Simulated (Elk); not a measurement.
# Electronic structure of magnetic SrMoO3

How do the spin channels of SrMoO3 fill?

Method: PBE with U = 2.50 eV, J = 0.50 eV on Mo d (around mean field); all-electron APW+lo, Dirac cores, scalar-relativistic bands, in Elk 11.2.3 (patched build).

### 1. The starting structure

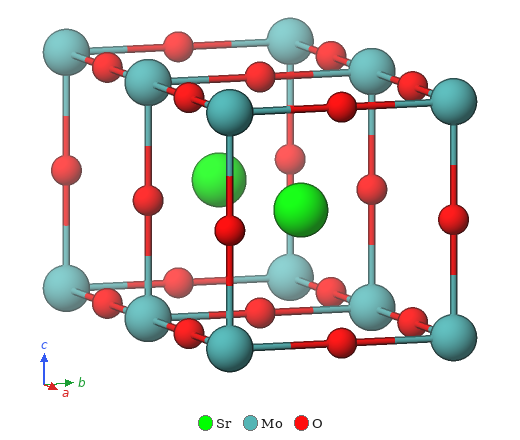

The starting structure, seen slightly off an axis (strontium green, molybdenum teal, oxygen red). 2×1×1 cells are drawn. Some periodic images of atoms are drawn too.

The cell comes from a database of computed structures and need not be the stable phase.

### 2. The magnetic state

Bands and densities of states are read from a converged potential, so the magnetic state comes first.

This is the lowest of the starts that converged (ferro +).

The last three numbers of an atom's line are a seed field in its sphere. It points against the wanted moment and shrinks by the factor reducebf each loop.

File elk.in:

```
tasks
  0
  33
  73

xctype
  20

rgkmax
  7.0

nempty
  14

swidth
  0.003

reducebf
  0.6

epsengy
  1e-05

maxscl
  100

lmaxi
  2

spinpol
  .true.

sppath
  './'

avec
  7.71117673990 0.00000000000 0.00000000000
  0.00000000000 7.71117673990 0.00000000000
  0.00000000000 0.00000000000 7.71117673990

atoms
  3
  'Sr.in'
  1
  0.5000000000 0.5000000000 0.5000000000   0.000000 0.000000 0.000000
  'Mo.in'
  1
  0.0000000000 0.0000000000 0.0000000000   0.000000 0.000000 -0.200000
  'O.in'
  3
  0.5000000000 0.0000000000 0.0000000000   0.000000 0.000000 0.000000
  0.0000000000 0.5000000000 0.0000000000   0.000000 0.000000 0.000000
  0.0000000000 0.0000000000 0.5000000000   0.000000 0.000000 0.000000

ngridk
  6 6 6

dft+u
  2 1
  2 2 0.091873 0.018375

plot3d
  0 0 0
  1 0 0
  0 1 0
  0 0 1
  21 21 21
```

On the command line:

```bash
$ OMP_NUM_THREADS=2 elk
```

Numbers of over 12 decimals in the logs are rounded to 6 here.

Log:

```text
Warning(gndstate): forces or DFT+U at lmaxo under 8 : 6
  [figures from our tests cut]: type lmaxo 8 and lmaxapw 10

--- INFO.OUT ---
┌─────────────────────────┐
│ Elk code version 11.2.3 │
└─────────────────────────┘

All units are atomic (Hartree, Bohr, etc.)

┌─────────────────────────────────────────────────┐
│ Ground-state run starting from atomic densities │
└─────────────────────────────────────────────────┘

Lattice vectors :
   7.711176740       0.000000000       0.000000000
   0.000000000       7.711176740       0.000000000
   0.000000000       0.000000000       7.711176740

Species : 1 (Sr)
 parameters loaded from : Sr.in
 name : strontium
 nuclear charge    :   -38.00000000
 electronic charge :    38.00000000
 atomic mass :    159721.4892
 muffin-tin radius :    2.600000000
 number of radial points in muffin-tin :   1193
 inner part over the whole radius :   0.9909106339E-02
 number on inner part of muffin-tin    :    847
 approximate nuclear radius :   0.8067967193E-04
 number of mesh points to nuclear radius :    415
 atomic positions (lattice), magnetic fields (Cartesian) :
  1 :   0.00000000  0.00000000  0.00000000    0.00000000  0.00000000  0.00000000

Species : 2 (Mo)
 parameters loaded from : Mo.in
 name : molybdenum
 nuclear charge    :   -42.00000000
 electronic charge :    42.00000000
 atomic mass :    174887.9214
 muffin-tin radius :    2.248756764
 number of radial points in muffin-tin :   1193
 inner part over the whole radius :   0.9919910162E-02
 number on inner part of muffin-tin    :    845
 approximate nuclear radius :   0.8334154960E-04
 number of mesh points to nuclear radius :    423
 atomic positions (lattice), magnetic fields (Cartesian) :
  1 :   0.50000000  0.50000000  0.50000000    0.00000000  0.00000000 -0.20000000

Species : 3 (O)
 parameters loaded from : O.in
 name : oxygen
 nuclear charge    :   -8.000000000
 electronic charge :    8.000000000
 atomic mass :    29165.12205
 muffin-tin radius :    1.556831606
 number of radial points in muffin-tin :    593
 inner part over the whole radius :   0.9918828045E-02
 number on inner part of muffin-tin    :    406
 approximate nuclear radius :   0.5115538663E-04
 number of mesh points to nuclear radius :    175
 atomic positions (lattice), magnetic fields (Cartesian) :
  1 :   0.00000000  0.50000000  0.50000000    0.00000000  0.00000000  0.00000000
  2 :   0.50000000  0.00000000  0.50000000    0.00000000  0.00000000  0.00000000
  3 :   0.50000000  0.50000000  0.00000000    0.00000000  0.00000000  0.00000000

Total number of atoms per unit cell :    5
Total muffin-tin volume :    168.6731450
 ratio of muffin-tin to unit cell volume :   0.3678611896

Spin treatment :
 spin-polarised
 global magnetic field (Cartesian) :    0.000000000       0.000000000       0.000000000
 collinear magnetisation in z-direction

Number of Bravais lattice symmetries :   48
Number of crystal symmetries         :   48
Crystal has inversion symmetry
Real symmetric eigensolver will be used

k-point grid :      6     6     6
k-point offset :    0.000000000       0.000000000       0.000000000
k-point set is reduced with full crystal symmetry group
Total number of k-points :       20

Muffin-tin radius times maximum |G+k| :    7.000000000
 using average radius
Maximum |G+k| for APW functions       :    3.676759638
Maximum (1/2)|G+k|²                   :    6.759280718
Maximum |G| for potential and density :    12.00000000
Constant for pseudocharge density :    8
 order of it for each species :   15  15  15
 order of it for pair densities of each species (exact exchange by exxq0 0: 15) :   15  14   5
Radial integration step length :    1

G-vector grid sizes :     30    30    30
Number of G-vectors :    13301

Maximum angular momentum used for
 APW functions            :    8
 outer part of muffin-tin :    6
 inner part of muffin-tin :    2

Number of empty states         :     70
Total number of valence states :    184
Total number of core states    :     62

Third-order local-orbitals added for an l without core states : T
Total number of local-orbitals :     50

Exchange-correlation functional :     20     0     0
 Perdew-Burke-Ernzerhof, Phys. Rev. Lett. 77, 3865 (1996)
 gradient requirement :    1
 generalised gradient approximation (GGA)

DFT+U calculation
 around mean field (AMF)
 see Phys. Rev. B 49, 14211 (1994)
 species : 2 (Mo), l = 2, U =   0.09187300, J =   0.01837500

Smearing type :    3
 Fermi-Dirac
Smearing width :   0.3000000000E-02
Effective electronic temperature (K) :    947.3250744

Mixing type :    3
 Broyden mixing, J. Phys. A: Math. Gen. 17, L317 (1984)

Kohn-Sham potential initialised from atomic data

┌──────────────────────────────┐
│ Self-consistent loop started │
└──────────────────────────────┘

┌─────────────────┐
│ Loop number : 1 │
└─────────────────┘

Energies :
 Fermi                       :     0.237624
 sum of occupied eigenvalues :     -4401.2816632800
 electron kinetic            :      7696.3641785526
 core electron kinetic       :      7505.9668840512
 Coulomb                     :     -14897.421089973
 Coulomb potential           :     -11769.635920601
 nuclear-nuclear             :     -887.42578297333
 electron-nuclear            :     -16268.099398556
 Hartree                     :      2258.1040915563
 Madelung                    :     -9012.6031296720
 xc potential                :     -327.96791016066
 xc effective B-field        :    -0.28883516816023E-01
 external B-field            :      0.000000
 exchange                    :     -250.28047938588
 correlation                 :     -4.885998
 DFT+U                       :     0.41566471358956E-02
 electron entropic           :    -0.21147959466145E-02
 total energy                :     -7456.2213471622
 (external B-field energy excluded from total)

Density of states at Fermi energy :    71.09952767
 (states/Hartree/unit cell)

Estimated indirect band gap :   0.4367681834E-02
 from k-point 15 to k-point 6
Estimated direct band gap   :   0.6976825462E-02
 at k-point 6

Charges :
 core                        :    62.00000000
 valence                     :    42.00000000
 interstitial                :    7.210493637
 muffin-tins (core leakage)
  species : 1 (Sr)
   atom 1                    :    35.80395172     (  0.2879820281E-04)
  species : 2 (Mo)
   atom 1                    :    38.31975300     (  0.5174985109E-05)
  species : 3 (O)
   atom 1                    :    7.555267212     ( -0.8572278709E-07)
   atom 2                    :    7.555267212     ( -0.8572278709E-07)
   atom 3                    :    7.555267212     ( -0.8572278709E-07)
 total in muffin-tins        :    96.78950636
 total calculated charge     :    103.9989633
 total charge                :    104.0000000
 error                       :   0.1036650214E-02

Moments :
 interstitial                :   0.3216608205
 muffin-tins
  species : 1 (Sr)
   atom 1                    :   0.1200073928E-01
  species : 2 (Mo)
   atom 1                    :    1.010084491
  species : 3 (O)
   atom 1                    :   0.1725624777E-01
   atom 2                    :   0.1725624777E-01
   atom 3                    :   0.1725624777E-01
 total in muffin-tins        :    1.073853974
 total moment                :    1.395514794

[... earlier loops left out ...]

┌──────────────────┐
│ Loop number : 26 │
└──────────────────┘

Energies :
 Fermi                       :     0.334279
 sum of occupied eigenvalues :     -4391.6714337332
 electron kinetic            :      7698.7127891587
 core electron kinetic       :      7505.5492030695
 Coulomb                     :     -14899.370946478
 Coulomb potential           :     -11758.825294901
 nuclear-nuclear             :     -887.42578297333
 electron-nuclear            :     -16282.691982787
 Hartree                     :      2270.7468192822
 Madelung                    :     -9019.9582990279
 xc potential                :     -331.55609700229
 xc effective B-field        :    -0.28309553797383E-02
 external B-field            :      0.000000
 exchange                    :     -249.83392790703
 correlation                 :     -4.912522
 DFT+U                       :     0.18366934558712E-02
 electron entropic           :    -0.20285457444699E-02
 total energy                :     -7455.4047988287
 (external B-field energy excluded from total)

Density of states at Fermi energy :    71.23421631
 (states/Hartree/unit cell)

Estimated indirect band gap :   0.1523284706E-02
 from k-point 8 to k-point 6
Estimated direct band gap   :   0.4327188707E-02
 at k-point 6

Charges :
 core                        :    62.00000000
 valence                     :    42.00000000
 interstitial                :    7.742905364
 muffin-tins (core leakage)
  species : 1 (Sr)
   atom 1                    :    35.91189375     (  0.2800038832E-04)
  species : 2 (Mo)
   atom 1                    :    39.31868388     (  0.4757237555E-05)
  species : 3 (O)
   atom 1                    :    7.008839005     ( -0.8074789193E-07)
   atom 2                    :    7.008839005     ( -0.8074789193E-07)
   atom 3                    :    7.008839005     ( -0.8074789193E-07)
 total in muffin-tins        :    96.25709464
 total calculated charge     :    103.9992019
 total charge                :    104.0000000
 error                       :   0.7980749413E-03

Moments :
 interstitial                :   0.7022254676E-01
 muffin-tins
  species : 1 (Sr)
   atom 1                    :  -0.2751760133E-03
  species : 2 (Mo)
   atom 1                    :   0.3275607555
  species : 3 (O)
   atom 1                    :   0.2333780622E-01
   atom 2                    :   0.2333780622E-01
   atom 3                    :   0.2333780622E-01
 total in muffin-tins        :   0.3972989982
 total moment                :   0.4675215449

┌──────────────────────────────┐
│ Self-consistent loop stopped │
└──────────────────────────────┘

Warning : forces or DFT+U at lmaxo under 8 : 6

Wrote STATE.OUT
```

Elapsed: 15 min, on 2 threads of Intel Xeon Platinum 8259CL at 2.50GHz (Skylake/Cascade Lake), shared host; peak memory 0.24 GiB.

Spin moment in the muffin-tin sphere by atom:

```
atom  spin moment in the muffin-tin sphere (μB)
 Sr1                                      0.000
 Mo2                                      0.328
  O3                                      0.023
  O4                                      0.023
  O5                                      0.023
```

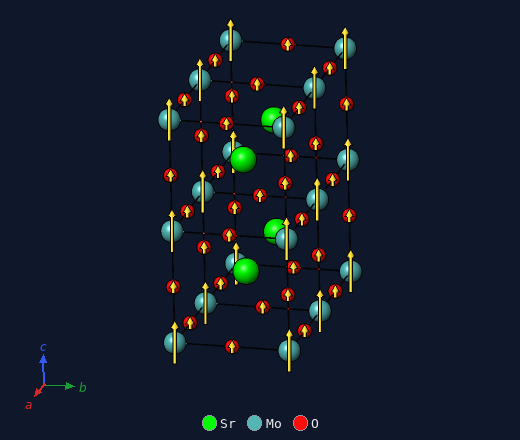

Spin moment in the muffin-tin sphere as arrows, the longest 0.328 μB. Up and down stand for the sign. Arrows give size and sign along the axis of quantisation, drawn up and down the page. Each arrow also spans its atom, so small moments look longer than they are. 2×1×2 cells are drawn. Some periodic images of atoms are drawn too.

Read from the output:

* density of states at the Fermi level: 2.618 states/eV/cell
* moment between the spheres: 0.07022 μB
* magnetization: 0.4675 μB
* final state: ferromagnetic

### 3. Bands and density of states

The potential is kept. Point names follow a standard table for this cell's lattice and can differ from other conventions. The density of states is interpolated from the levels on the mesh (so its value at the Fermi level can differ from the smeared one of the ground-state run), and the bands are solved anew along a path of special points.

elk.in, as its differences from that of step 2:

```diff
@@ -1,5 +1,5 @@
 tasks
-  0
-  33
-  73
+  10
+  20
+  15
 
@@ -47,3 +47,3 @@
   1
-  0.0000000000 0.0000000000 0.0000000000   0.000000 0.000000 -0.200000
+  0.0000000000 0.0000000000 0.0000000000   0.000000 0.000000 -0.000200
   'O.in'
@@ -61,7 +61,14 @@
 
-plot3d
-  0 0 0
-  1 0 0
-  0 1 0
-  0 0 1
-  21 21 21
+wplot
+  300 60 1
+  -0.35000 0.25000
+
+plot1d
+  7 84
+  0.00000000 0.00000000 0.00000000
+  0.00000000 0.50000000 0.00000000
+  0.50000000 0.50000000 0.00000000
+  0.00000000 0.00000000 0.00000000
+  0.50000000 0.50000000 0.50000000
+  0.00000000 0.50000000 0.00000000
+  0.50000000 0.50000000 0.50000000
```

On the command line:

```bash
$ OMP_NUM_THREADS=2 elk
```

Log:

```text
┌─────────────────────────────────┐
│ Elk code version 11.2.3 started │
└─────────────────────────────────┘

Info(readinput): the functional depends on the density's gradient
 muffin-tin radial points multiplied by    2.00000
 (not where nrmtscf is given)

┌───────────────────┐
│ Current task : 10 │
└───────────────────┘
Info(checkmt): changed muffin-tin radius of species 2 (Mo) from   2.6000 to   2.2488
Info(checkmt): changed muffin-tin radius of species 3 (O) from   1.8000 to   1.5568

Info(findsymcrys): atomic basis shift (lattice) :
  0.5000000000      0.5000000000      0.5000000000
See GEOMETRY.OUT for new atomic positions

Info(writedos):
 Total density of states written to TDOS.OUT

 Partial density of states written to PDOS_Sss_Aaaaa.OUT
 for all species and atoms

 Spin-quantisation axis :    0.000000000       0.000000000       1.000000000

 Eigenvalues of a random matrix symmetrised with the site
 symmetries in the Yₗₘ basis written to ELMIREP.OUT for all
 species and atoms. Degenerate eigenvalues correspond to
 irreducible representations of each site symmetry group

 Interstitial density of states written to IDOS.OUT

 Fermi energy is at zero in plots

 DOS units are states/Hartree/unit cell

┌───────────────────┐
│ Current task : 20 │
└───────────────────┘

Info(bandstr):
 Band structure plot written to BAND.OUT

 Fermi energy is at zero in plot

 Vertex location lines written to BANDLINES.OUT

┌───────────────────┐
│ Current task : 15 │
└───────────────────┘

Info(writelsj):
 muffin-tin L, S and J expectation values written to LSJ.OUT

┌──────────────────┐
│ Elk code stopped │
└──────────────────┘
```

Elapsed: 4.1 min, on 2 threads; peak memory 0.37 GiB; 7.6 min of CPU time.

Electronic bands along the path, in eV, zero at the Fermi level; # counts the bands kept:

| point | up #10 | up #11 | up #12 | up #13 | down #10 | down #11 | down #12 | down #13 |
| --- | --- | --- | --- | --- | --- | --- | --- | --- |
| Γ | -1.98 | -1.98 | -1.98 | 1.58 | -1.56 | -1.56 | -1.56 | 1.59 |
| X | -1.84 | 0.39 | 0.39 | 1.59 | -1.41 | 0.75 | 0.76 | 1.60 |
| M | 0.41 | 0.41 | 1.13 | 2.62 | 0.79 | 0.79 | 1.53 | 2.66 |
| Γ | -1.98 | -1.98 | -1.98 | 1.58 | -1.56 | -1.56 | -1.56 | 1.59 |
| R | 1.31 | 1.31 | 1.31 | 4.42 | 1.71 | 1.71 | 1.71 | 4.45 |
| X | -1.84 | 0.39 | 0.39 | 1.59 | -1.41 | 0.75 | 0.76 | 1.60 |
| R | 1.31 | 1.31 | 1.31 | 4.42 | 1.71 | 1.71 | 1.71 | 4.45 |

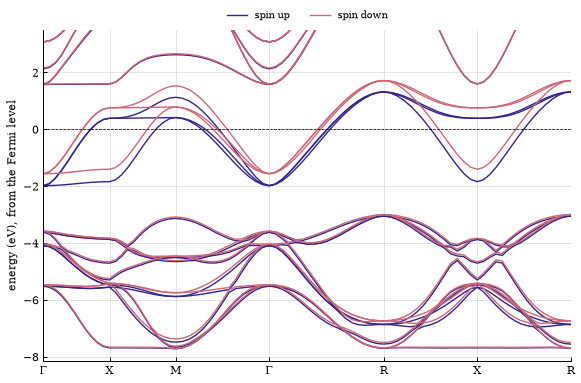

Electronic bands along the path; the two colours are the two spins.

The density of states has structure finer than the step of the table below, so its rows give means over 1 eV, whole bins alone (the curve runs from -9.52 to 6.75 eV). Peaks (eV: height): up -7.1: 2.81, -5.9: 3.33, -4.1: 4.34, 0.4: 2.40; down -7.0: 2.38, -5.8: 3.35, -4.1: 4.33, 5.2: 2.42; Sr1 p up -6.0: 0.032, -4.2: 0.0283, 5.2: 0.0237, 6.2: 0.0341; Sr1 p down -6.0: 0.0328, -4.1: 0.028, 5.2: 0.024, 6.3: 0.0344; Mo2 d up -7.1: 0.462, 0.4: 1.49, 2.8: 0.435, 5.8: 0.393.

Density of states against energy, zero at the Fermi level; means over each step; 7 of 8 lines; values in states/eV/cell:

```csv
energy (eV),up,down,Sr1 p up,Sr1 p down,Mo2 d up,Mo2 d down,O3 p up
-9,0,0,0,0,0,0,0
-8,0.352,0.335,2.0e-4,1.9e-4,0.0858,0.0846,0.0569
-7,1.93,1.78,0.0113,0.00835,0.318,0.289,0.304
-6,2.51,2.53,0.0251,0.0268,0.293,0.270,0.412
-5,1.19,1.30,0.00588,0.00722,0.0771,0.0862,0.223
-4,2.57,2.55,0.0125,0.0127,0.0506,0.0472,0.565
-3,0.448,0.514,2.7e-4,3.5e-4,8.8e-4,0.00106,0.109
-2,0.0720,0.00225,0,0,0.0494,0.00157,0.00112
-1,0.628,0.425,3.3e-4,1.2e-4,0.397,0.278,0.0273
0,1.56,1.02,0.00151,8.0e-4,0.961,0.637,0.100
1,0.743,1.51,0.00139,0.00203,0.482,0.969,0.0444
2,0.317,0.346,1.7e-4,2.5e-4,0.239,0.259,0.00454
3,0.641,0.637,0.00151,0.00142,0.374,0.375,0.0206
4,0.874,0.863,0.00702,0.00683,0.226,0.229,0.0336
5,1.77,1.77,0.0173,0.0172,0.248,0.251,0.0846
6,1.35,1.38,0.0227,0.0230,0.227,0.231,0.0750
```

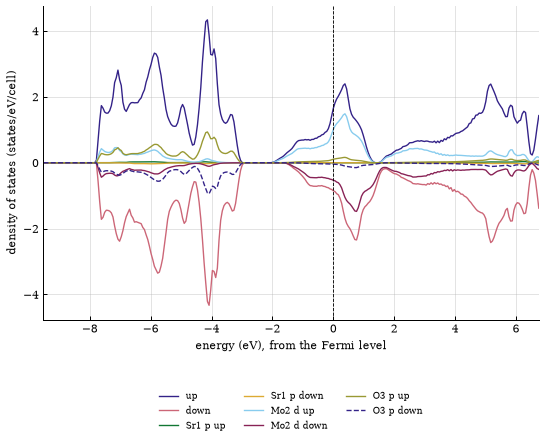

Density of states, plotted against energy. Down spins are drawn negative.

### 4. Results

| Item | Value |
| --- | --- |
| state | ferromagnetic |
| largest moment | 0.328 μB |

**Reading.** Right at the Fermi level (the table gives means over its steps) the density of states is 1.7 states/eV a cell for spin up and 0.85 for spin down. Within the window shown, the centres of the Mo2 d states of the two spins lie 0.27 eV apart, a rough measure of the splitting of the spins, to which the U adds. The state is the lowest of the starts that converged; no opposed start was among them. These are Kohn–Sham levels without spin–orbit coupling. The net moment is no whole number, as in a metal, where a U can create or inflate moments that the crystal lacks. With a GGA and lmaxo under 10 this build's totals carry angular errors that reach some ten meV an atom in oxides, so smaller differences are in doubt.

[Logs and program files are shortened in this print: banners, set-up blocks, solver, clock and traceback lines can be left out without a mark of their own.]

[Logs are printed without paths, hosts, clocks, repeated set-up lines and the standing remarks that a program may print on its own settings, such as how far it seeks lower states.]

[Hosts, paths, dates, database ids (printed as entryN), source tags and the programs' standing remarks are cut or masked in the printed files.]

[Where a cell is said to come from a database of computed structures, the database is the Materials Project.]
